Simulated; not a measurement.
# Phonon dispersion of AlP by LDA and PBE

AlP in the cubic space group F4̄3m. Each set was computed at the lattice constants that its functional gives at zero pressure. Both runs share their settings: phonons by linear response on a 4 × 4 × 4 mesh of wavevectors (a plane-wave cutoff of 420 eV and 8 × 8 × 8 k-points).

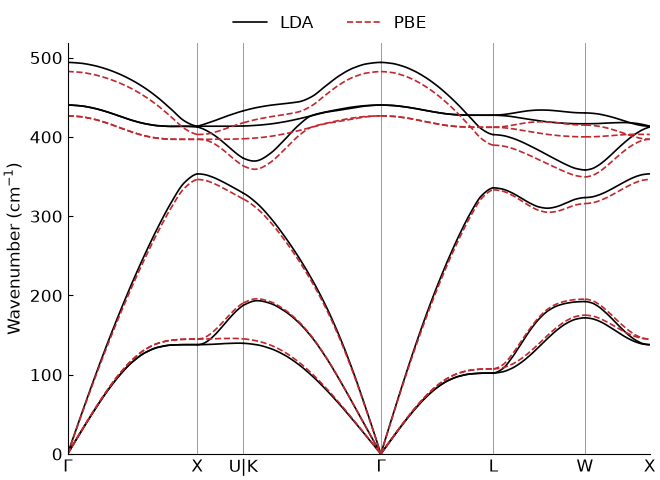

| functional | lattice constants | highest frequency on the path |
| --- | --- | --- |
| LDA | a = 5.434 Å | 494 cm⁻¹ |
| PBE | a = 5.508 Å | 482 cm⁻¹ |

The larger the cell, the lower the top of the spectrum: from LDA to PBE the volume grows by 4.1 % and the highest frequency falls by 2.3 %. At X the lowest branch lies at 138 cm⁻¹ (LDA) and 145 cm⁻¹ (PBE).

Measured cost of the runs behind these results (DFPT phonons, AlP, 2 atoms, k-mesh 8×8×8, cutoff 420 eV, q-mesh 4×4×4), on shared hosts:

| level | hardware | wall time |
| --- | --- | --- |
| LDA | 4 threads of Arm Neoverse V1 | 37 s |
| PBE | 2 threads of Intel Xeon Platinum 8375C at 2.90GHz (Ice Lake) | 2.3 min |
